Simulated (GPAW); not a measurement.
# CuI (Marshite): what the settings do to the optical spectrum

Settings are changed, step by step, from a base run on CuI (Marshite). The cell comes from an older database entry, whose edges can differ from later determinations, mostly by under a per cent.

Program: GPAW 26.7.0. Level of theory: DFT, LDA, plane-wave PAW (GPAW data sets), scalar-relativistic, RPA, optical limit. Results are calculated unless marked as measured.

The database entry behind the starting cell differs from later determinations by our own check (about 0.15 % long (mineral sample)), so it need not match the best structure at ambient conditions.

**1. The starting structure**

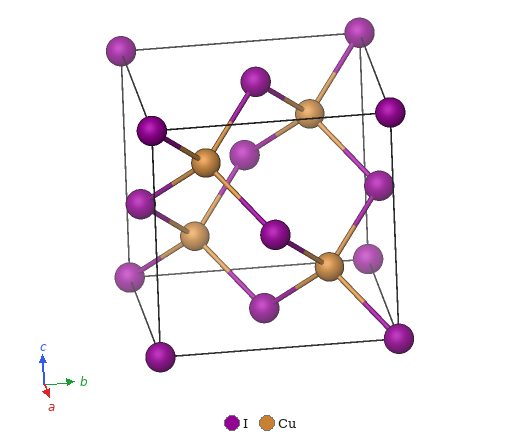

Start, viewed slightly off an axis; iodine purple, copper orange. This picture shows the conventional cell, with its axes. Bonds to atoms that aren't drawn are left out. Some periodic images of atoms are drawn too.

Coordinates:

```
I Cu
1.0
     0.00000    3.03150    3.03150
     3.03150    0.00000    3.03150
     3.03150    3.03150    0.00000
I Cu
1 1
Direct
  0.00000 0.00000 0.00000
  0.75000 0.75000 0.75000
```

**2. Ground state**

The self-consistent density comes first; it also tells whether there is a gap, which decides the occupations and the need for a Drude term.

This step: DFT, LDA, plane-wave PAW (GPAW data sets), scalar-relativistic, ground state (GPAW 26.7.0).

gs.py

```python
from ase import Atoms
from ase.dft.bandgap import bandgap
from gpaw import GPAW, PW, FermiDirac

atoms = Atoms(['I', 'Cu'],
              cell=[[0.000000000000, 3.031500000000, 3.031500000000],
                    [3.031500000000, 0.000000000000, 3.031500000000],
                    [3.031500000000, 3.031500000000, 0.000000000000]],
              scaled_positions=[[0.000000000000, 0.000000000000, 0.000000000000],
                                [0.750000000000, 0.750000000000, 0.750000000000]],
              pbc=[True, True, True])
atoms.calc = GPAW(mode=PW(450), xc='LDA', kpts={'size': (6, 6, 6), 'gamma': True},
                  occupations=FermiDirac(0.05), maxiter=150, txt='gs.txt')
print('energy (eV)', atoms.get_potential_energy())
print('Fermi level (eV)', atoms.calc.get_fermi_level())
print('valence electrons', atoms.calc.get_number_of_electrons())
print('gap (eV)', bandgap(atoms.calc, output=None)[0])
print('direct gap (eV)', bandgap(atoms.calc, direct=True, output=None)[0])
atoms.calc.write('gs.gpw')
```

Launch:

```bash
$ OMP_NUM_THREADS=1 python gs.py
```

Numbers of over 12 decimals in the logs are rounded to 6 here.

What it wrote:

```text
__  _  _
 | _ |_)|_||  |
 |__||  | ||/\| - 26.7.0

Versions:
  Python: 3.12.14
  ASE:    3.29.0
  Numpy:  2.5.5
  Scipy:  1.18.1
  Libxc:  7.0.0

Input parameters:
  mode=PW(ecut=450.000000),
  kpts=MonkhorstPack(size=(6, 6, 6), gamma=True),
  maxiter=150,
  occupations=Occupations(name='fermi-dirac', width=0.05, fixmagmom=False),
  xc=XC(name='LDA')

Diagonalizing LCAO Hamiltonian
Converting LCAO to pw mode

[...]
|          1 |         0.452 |     2.000 |
|          2 |         0.452 |     2.000 |
[...]
|         11 |         8.973 |     0.000 |
|         12 |         8.973 |     0.000 |

Gap: 0.954 eV
Transition (v -> c):
  (s=0, k=0, n=8, [0.00, 0.00, 0.00]) -> (s=0, k=0, n=9, [0.00, 0.00, 0.00])
No difference between direct/indirect transitions

--- standard output ---
energy (eV) -6.772137
Fermi level (eV) 4.597252
valence electrons 18.0
gap (eV) 0.954433
direct gap (eV) 0.954433
[key lines of the parts left out:]
Converged in 9 steps
Free energy:      -6.772138
dipole moment: (-27.689732, -27.689732, -27.689732)  # |e|*Ang
```

Elapsed: 6 s, on 1 thread of Arm Neoverse V1, shared host; peak memory 0.13 GiB.

Numbers from this step:

```
energy                 : -6.772 eV
Fermi energy           : 4.597 eV
gap on the k-mesh      : 0.9544 eV
direct gap on the mesh : 0.9544 eV
electrons              : 18
```

There is a gap, 0.95 eV on this mesh (points off the mesh can give less), so no carriers' term is needed.

**3. Bands for the response**

The response needs many more empty bands than the density does.

This step: DFT, LDA, plane-wave PAW (GPAW data sets), scalar-relativistic, bands at fixed density (GPAW 26.7.0).

nscf.py

```python
from ase.dft.bandgap import bandgap
from gpaw import GPAW, FermiDirac

calc = GPAW('gs.gpw').fixed_density(kpts={'size': (16, 16, 16), 'gamma': True}, nbands=43, convergence={'bands': 37},
                                    occupations=FermiDirac(0.001), txt='nscf.txt')
print('gap (eV)', bandgap(calc, output=None)[0])
print('direct gap (eV)', bandgap(calc, direct=True, output=None)[0])
print('top band over the Fermi level (eV)', min(calc.get_eigenvalues(kpt=k)[36] for k in range(len(calc.get_ibz_k_points()))) - calc.get_fermi_level())
calc.write('full.gpw', mode='all')
```

Launch:

```bash
$ OMP_NUM_THREADS=1 python nscf.py
```

What it wrote:

```text
Diagonalizing LCAO Hamiltonian
Converting LCAO to pw mode
convergence criteria:
- Maximum integral of absolute [eigenst]ate change: 4e-08 eV^2 / valence electron
maximum number of iterations: 150

SCF iterations
|iter     |      energy | eigst |  dens |
|iter:   1||             | +3.55 |       |
|iter:   2||             | +2.15 |       |
|iter:   3||             | +1.30 |       |
[...]
|iter:  17||             | -6.75 |       |
|iter:  18||             | -7.18 |       |
|iter:  19||             | -7.57c|       |
SCF steps: 19
  __  _  _
 | _ |_)|_||  |
 |__||  | ||/\| - 26.7.0

Versions:
  Python: 3.12.14
  ASE:    3.29.0
  Numpy:  2.5.5
  Scipy:  1.18.1
  Libxc:  7.0.0

Input parameters:
  mode=PW(ecut=450.000000),
  convergence={'bands': 37},
  gpts=array([21, 21, 21]),
  kpts=MonkhorstPack(size=(16, 16, 16), gamma=True),
  maxiter=150,
  nbands=43,
  occupations=Occupations(name='fermi-dirac', width=0.001, fixmagmom=False),
  parallel={},
  xc=XC(name='LDA')

--- standard output ---
gap (eV) 0.954433
direct gap (eV) 0.954433
top band over the Fermi level (eV) 29.642743
```

Elapsed: 4.2 min, on 1 thread; peak memory 0.3 GiB.

**4. Dielectric function, RPA**

Local fields let the induced charge screen the field inside the cell, which as a rule lowers ε, most along directions where the density is uneven.

This step: DFT, LDA, plane-wave PAW (GPAW data sets), scalar-relativistic, RPA, optical limit (GPAW 26.7.0).

df.py

```python
from gpaw.response.df import DielectricFunction

df = DielectricFunction('full.gpw', frequencies={'type': 'nonlinear', 'domega0': 0.03, 'omega2': 8},
                        ecut=50,
                        eta=0.1,
                        nbands=37,
                        txt='df.txt')
for direction in ['x']:
    df.get_dielectric_function(xc='RPA', direction=direction, filename=f'df_{direction}.csv')
```

Launch:

```bash
$ OMP_NUM_THREADS=1 python df.py
```

What it wrote:

```text
Using integrator: PointIntegrator
NonLinearFrequencyDescriptor(from 0.000 to 49.084 eV, 463 points)
Nonperiodic BCs:  [False False False]
Using integrator: PointIntegrator
NonLinearFrequencyDescriptor(from 0.000 to 49.084 eV, 463 points)
Nonperiodic BCs:  [False False False]

Calculating chi0 body with:
    Ground state adapter containing:
    Number of spins: 1
    Number of kpoints: 4096
    Number of irreducible kpoints: 145
    Number of completely occupied states: 9
    Number of partially occupied states: 9

    Linear response parametrization:
    q_c: [0.0, 0.0, 0.0]
[...]
Calculating chi0 optical extensions with:
    Ground state adapter containing:
    Number of spins: 1
    Number of kpoints: 4096
    Number of irreducible kpoints: 145
    Number of completely occupied states: 9
    Number of partially occupied states: 9

    Linear response parametrization:
    Number of frequency points: 463
    Planewave cutoff: 50.0
    Number of bands: 37
    Number of planewaves: 59
    Broadening (eta): 0.1
Integrating chi0 head and wings.

Symmetries of q_c:
    Direct symmetries (Uq -> q): 24
    Indirect symmetries (TUq -> q): 24
In total 48 allowed symmetries.

145 groups of equivalent kpoints. 96.4599609375% reduction.

Integral kind: spectral function wings
```

The job ended after 23 s (1 thread; peak memory 0.3 GiB).

Numbers from this step:

```
electronic dielectric constant ε∞, mean over x, y and z (by symmetry where fewer were run) : 6.409
```

The Im ε, E ∥ x has structure finer than the step of the table below, so its rows give means over 1 eV, whole bins alone (the curve runs from 0 to 19.9 eV). Peaks (eV: height): 3.0: 4.86, 4.3: 8.63, 7.0: 8.49.

Sum at mesh points, not converged in k; values under the direct gap are tails of Lorentzian lines. Im ε, E ∥ x against photon energy; means over each step:

```csv
photon energy (eV),"Im ε, E ∥ x"
1,0.573
2,1.65
3,3.84
4,5.48
5,4.54
6,5.63
7,6.90
8,3.22
9,2.82
10,2.58
11,1.45
12,1.11
13,0.974
14,0.765
15,0.681
16,0.576
17,0.534
18,0.548
19,0.386
```

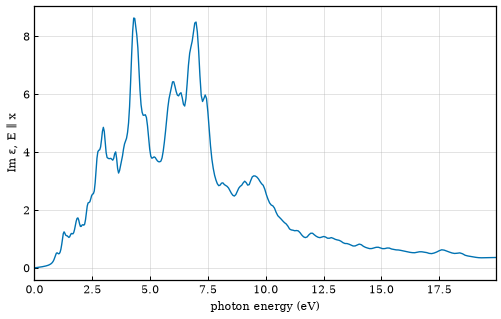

Im ε, E ∥ x against photon energy.

**5. Scissors of 0.5 eV**

The gap is opened by hand; the transitions move up and the static response falls.

Changes to df.py since step 4:

```diff
@@ -6,2 +6,3 @@
                         nbands=37,
+                        eshift=0.5,
                         txt='df.txt')
```

Launch:

```bash
$ OMP_NUM_THREADS=1 python df.py
```

What it wrote:

```text
Using integrator: PointIntegrator
NonLinearFrequencyDescriptor(from 0.000 to 49.084 eV, 463 points)
Nonperiodic BCs:  [False False False]
Using integrator: PointIntegrator
NonLinearFrequencyDescriptor(from 0.000 to 49.084 eV, 463 points)
Nonperiodic BCs:  [False False False]

Calculating chi0 body with:
    Ground state adapter containing:
    Number of spins: 1
    Number of kpoints: 4096
    Number of irreducible kpoints: 145
    Number of completely occupied states: 9
    Number of partially occupied states: 9

    Linear response parametrization:
    q_c: [0.0, 0.0, 0.0]
[...]
Calculating chi0 optical extensions with:
    Ground state adapter containing:
    Number of spins: 1
    Number of kpoints: 4096
    Number of irreducible kpoints: 145
    Number of completely occupied states: 9
    Number of partially occupied states: 9

    Linear response parametrization:
    Number of frequency points: 463
    Planewave cutoff: 50.0
    Number of bands: 37
    Number of planewaves: 59
    Broadening (eta): 0.1
Integrating chi0 head and wings.

Symmetries of q_c:
    Direct symmetries (Uq -> q): 24
    Indirect symmetries (TUq -> q): 24
In total 48 allowed symmetries.

145 groups of equivalent kpoints. 96.4599609375% reduction.

Integral kind: spectral function wings
```

The job ended after 23 s (1 thread; peak memory 0.3 GiB).

Read-outs, printed or worked out from the files:

```
electronic dielectric constant ε∞, mean over x, y and z (by symmetry where fewer were run) : 5.827
main peak of Im epsilon, first axis                                                        : 4.812 eV
```

The Im ε has structure finer than the step of the table below, so its rows give means over 1 eV, whole bins alone (the curve runs from 0 to 19.9 eV). Peaks (eV: height): base run 3.0: 4.86, 4.3: 8.63, 7.0: 8.49; scissors of 0.5 eV 3.5: 4.83, 4.8: 8.64, 7.4: 8.51.

The runs together. Table of Im ε by photon energy; means over each step:

```csv
photon energy (eV),base run,scissors of 0.5 eV
1,0.573,0.150
2,1.65,1.16
3,3.84,2.84
4,5.48,3.90
5,4.54,6.22
6,5.63,4.52
7,6.90,6.70
8,3.22,5.04
9,2.82,2.75
10,2.58,3.00
11,1.45,1.92
12,1.11,1.21
13,0.974,1.07
14,0.765,0.857
15,0.681,0.721
16,0.576,0.646
17,0.534,0.546
18,0.548,0.561
19,0.386,0.467
```

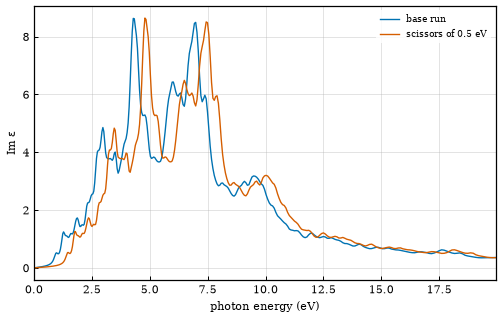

Im ε against photon energy.

ε∞ goes from 6.41 to 5.83, at about the same cost with the bands' step included (this step alone took 23 s, against 23 s).

**6. ALDA kernel**

The adiabatic LDA kernel adds short-range exchange and correlation to the response; in crystals it binds no excitons.

This step: DFT, LDA, plane-wave PAW (GPAW data sets), scalar-relativistic, linear-response TDDFT with the ALDA kernel, optical limit (GPAW 26.7.0).

df.py

```python
from gpaw.response.df import DielectricFunction

df = DielectricFunction('full.gpw', frequencies={'type': 'nonlinear', 'domega0': 0.03, 'omega2': 8},
                        ecut=50,
                        eta=0.1,
                        nbands=37,
                        txt='df.txt')
for direction in ['x']:
    df.get_dielectric_function(xc='ALDA', direction=direction, filename=f'df_{direction}.csv')
```

Launch:

```bash
$ OMP_NUM_THREADS=1 python df.py
```

What it wrote:

```text
Using integrator: PointIntegrator
NonLinearFrequencyDescriptor(from 0.000 to 49.084 eV, 463 points)
Nonperiodic BCs:  [False False False]
Using integrator: PointIntegrator
NonLinearFrequencyDescriptor(from 0.000 to 49.084 eV, 463 points)
Nonperiodic BCs:  [False False False]

Calculating chi0 body with:
    Ground state adapter containing:
    Number of spins: 1
    Number of kpoints: 4096
    Number of irreducible kpoints: 145
    Number of completely occupied states: 9
    Number of partially occupied states: 9

    Linear response parametrization:
    q_c: [0.0, 0.0, 0.0]
[...]
Calculating chi0 optical extensions with:
    Ground state adapter containing:
    Number of spins: 1
    Number of kpoints: 4096
    Number of irreducible kpoints: 145
    Number of completely occupied states: 9
    Number of partially occupied states: 9

    Linear response parametrization:
    Number of frequency points: 463
    Planewave cutoff: 50.0
    Number of bands: 37
    Number of planewaves: 59
    Broadening (eta): 0.1
Integrating chi0 head and wings.

Symmetries of q_c:
    Direct symmetries (Uq -> q): 24
    Indirect symmetries (TUq -> q): 24
In total 48 allowed symmetries.

145 groups of equivalent kpoints. 96.4599609375% reduction.

Integral kind: spectral function wings
```

Elapsed: 24 s, on 1 thread; peak memory 0.59 GiB.

This step gave:

* electronic dielectric constant ε∞, mean over x, y and z (by symmetry where fewer were run): 6.665

The Im ε has structure finer than the step of the table below, so its rows give means over 1 eV, whole bins alone (the curve runs from 0 to 19.9 eV). Peaks (eV: height): base run 3.0: 4.86, 4.3: 8.63, 7.0: 8.49; ALDA kernel 3.0: 5.12, 4.3: 8.95, 6.9: 9.17.

The runs together. Im ε against photon energy; means over each step:

```csv
photon energy (eV),base run,ALDA kernel
1,0.573,0.593
2,1.65,1.75
3,3.84,4.05
4,5.48,5.69
5,4.54,4.68
6,5.63,6.50
7,6.90,7.30
8,3.22,3.14
9,2.82,2.96
10,2.58,2.53
11,1.45,1.40
12,1.11,1.10
13,0.974,0.960
14,0.765,0.768
15,0.681,0.697
16,0.576,0.567
17,0.534,0.539
18,0.548,0.530
19,0.386,0.373
```

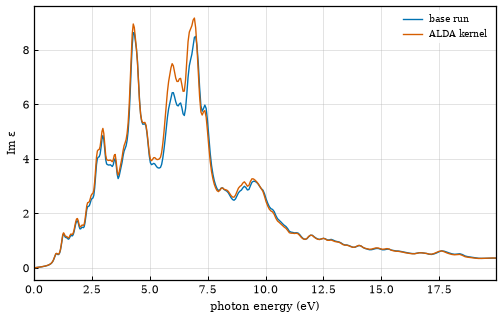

Im ε against photon energy.

ε∞ goes from 6.41 to 6.66, at about the same cost with the bands' step included (this step alone took 24 s, against 23 s).

**7. Broadening, 0.02 eV**

The broadening is typed; it stands in for lifetimes and for the finite mesh, and it sets peak heights.

This step: DFT, LDA, plane-wave PAW (GPAW data sets), scalar-relativistic, RPA, optical limit (GPAW 26.7.0).

df.py

```python
from gpaw.response.df import DielectricFunction

df = DielectricFunction('full.gpw', frequencies={'type': 'nonlinear', 'domega0': 0.03, 'omega2': 8},
                        ecut=50,
                        eta=0.02,
                        nbands=37,
                        txt='df.txt')
for direction in ['x']:
    df.get_dielectric_function(xc='RPA', direction=direction, filename=f'df_{direction}.csv')
```

Launch:

```bash
$ OMP_NUM_THREADS=1 python df.py
```

What it wrote:

```text
Using integrator: PointIntegrator
NonLinearFrequencyDescriptor(from 0.000 to 49.084 eV, 463 points)
Nonperiodic BCs:  [False False False]
Using integrator: PointIntegrator
NonLinearFrequencyDescriptor(from 0.000 to 49.084 eV, 463 points)
Nonperiodic BCs:  [False False False]

Calculating chi0 body with:
    Ground state adapter containing:
    Number of spins: 1
    Number of kpoints: 4096
    Number of irreducible kpoints: 145
    Number of completely occupied states: 9
    Number of partially occupied states: 9

    Linear response parametrization:
    q_c: [0.0, 0.0, 0.0]
[...]
Calculating chi0 optical extensions with:
    Ground state adapter containing:
    Number of spins: 1
    Number of kpoints: 4096
    Number of irreducible kpoints: 145
    Number of completely occupied states: 9
    Number of partially occupied states: 9

    Linear response parametrization:
    Number of frequency points: 463
    Planewave cutoff: 50.0
    Number of bands: 37
    Number of planewaves: 59
    Broadening (eta): 0.02
Integrating chi0 head and wings.

Symmetries of q_c:
    Direct symmetries (Uq -> q): 24
    Indirect symmetries (TUq -> q): 24
In total 48 allowed symmetries.

145 groups of equivalent kpoints. 96.4599609375% reduction.

Integral kind: spectral function wings
```

It took 23 s on 1 thread; peak memory 0.3 GiB.

Read-outs, printed or worked out from the files:

| Property | Result |
| --- | --- |
| electronic dielectric constant ε∞, mean over x, y and z (by symmetry where fewer were run) | 6.414 |

The Im ε has structure finer than the step of the table below, so its rows give means over 1 eV, whole bins alone (the curve runs from 0 to 19.9 eV). Peaks (eV: height): base run 3.0: 4.86, 4.3: 8.63, 7.0: 8.49; broadening, 0.02 eV 3.0: 6.88, 4.3: 12.3, 4.5: 10.1, 6.0: 7.57, 6.3: 7.13, 7.0: 10.4, 7.4: 7.17.

The runs together. The Im ε by photon energy; means over each step:

```csv
photon energy (eV),base run,"broadening, 0.02 eV"
1,0.573,0.544
2,1.65,1.60
3,3.84,3.98
4,5.48,5.84
5,4.54,4.31
6,5.63,5.74
7,6.90,7.35
8,3.22,3.04
9,2.82,2.80
10,2.58,2.64
11,1.45,1.41
12,1.11,1.07
13,0.974,0.968
14,0.765,0.750
15,0.681,0.674
16,0.576,0.562
17,0.534,0.524
18,0.548,0.561
19,0.386,0.373
```

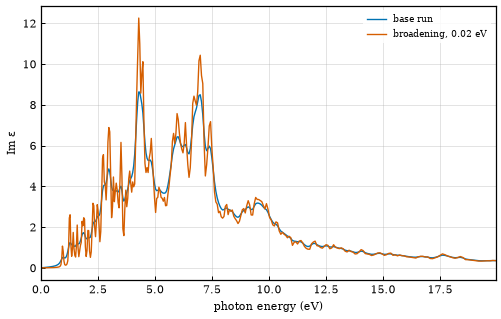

Im ε against photon energy.

ε∞ stays at 6.41, at about the same cost with the bands' step included (this step alone took 23 s, against 23 s).

**8. Runs side by side**

Times include the step that made the bands; memory is that of the last step alone.

Times are for 1 thread of Arm Neoverse V1, shared host. Results by setting:

```csv
no.,run,"electronic dielectric constant ε∞, mean over x, y and z (by symmetry where fewer were run)",time,memory (GiB)
1,"dielectric function, RPA",6.409,4.6 min,0.3
2,scissors of 0.5 eV,5.827,4.5 min,0.3
3,ALDA kernel,6.665,4.6 min,0.59
4,"broadening, 0.02 eV",6.414,4.5 min,0.3
```

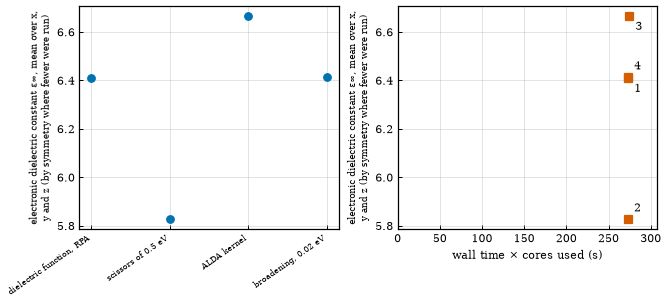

The series as plots; the last panel sets the first result against cost, with the runs numbered as in the table.

**9. Results**

| Item | Value |
| --- | --- |
| electronic dielectric constant ε∞, mean over x, y and z (by symmetry where fewer were run) (RPA) | 6.41 |

In words: ε∞ moves most in “scissors of 0.5 eV” (-9 %) and “ALDA kernel” (+4 %). It changes by under 1 % in “broadening, 0.02 eV”. On the mesh the gap is 0.95 eV and the least direct gap 0.95 eV. Across the runs of step 8 the electronic dielectric constant ε∞, mean over x, y and z (by symmetry where fewer were run) runs from 5.83 (scissors of 0.5 eV) to 6.66 (ALDA kernel). In the base spectrum excitons and phonon-assisted transitions are missing; LDA gaps are as a rule too small, which pulls the onset down and ε∞ up. Spin-orbit coupling is left out although heavy atoms are present. In this version of GPAW the matrix elements of the optical limit are incomplete, which can lower ε − 1 by up to a tenth where first-row anions or d states rule, and shift it by more in d metals. In the base run the sum runs over mesh points 0.11 Å⁻¹ apart with no interpolation, so peaks are partly noise of the mesh; over so small a direct gap single mesh points weigh heavily, so ε∞, n and their changes from run to run can be far off.

[Machine, clock and banner lines and Python warnings are left out of the logs.]

[Logs are printed without paths, hosts, clocks, repeated set-up lines and the standing remarks that a program may print on its own settings, such as how far it seeks lower states.]

[Hosts, paths, dates, database ids (printed as entryN), source tags and the programs' standing remarks are cut or masked in the printed files.]
